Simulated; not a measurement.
# NaH: reflectivity and absorption

NaH in the cubic space group Fm3̄m, a = 4.880 Å. The program computed the response with PBE, for independent particles, on a mesh of 8 × 8 × 8 k-points, with Gaussian lines of 0.47 eV full width. The curves follow from the dielectric function.

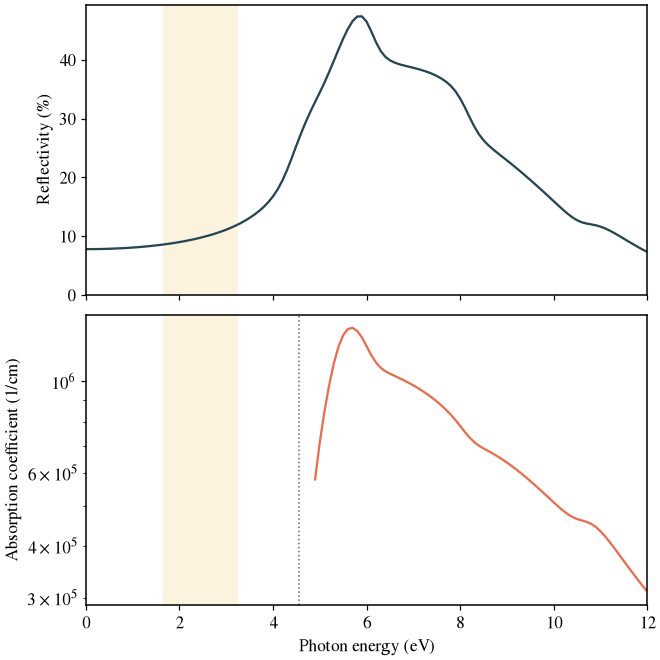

At normal incidence a surface in air reflects 9.0 % of light of 2.0 eV. In the range shown reflectivity peaks at 5.9 eV with 47 %. The dotted line marks the smallest vertical gap on the mesh, 4.56 eV. The absorption curve is drawn from 4.8 eV on, since nearer the gap the width of the lines shapes it. At 6.0 eV the coefficient is 1.2 × 10⁶ per cm, so the intensity falls to 1/e within 8.22 nm. Visible light is shaded. All of it lies below the calculated gap, so a perfect crystal would be colourless at this level.

Weak waves in the curves can still stem from the k-mesh. No excitons are included, and in a crystal with so wide a gap they dominate the measured onset. Local fields are left out too. The smallest gap of all, 3.71 eV on the mesh, is indirect; the weak absorption that sets in there needs phonons and is missing here. PBE as a rule gives too small gaps, so direct absorption probably starts at a higher energy in the real crystal.

Measured cost: 0.72 s on 16 threads of Arm Neoverse V2, shared host (SCF and optical response, PBE, NaH, 2 atoms, k-mesh 8×8×8, cutoff 420 eV, dense mesh 8×8×8).
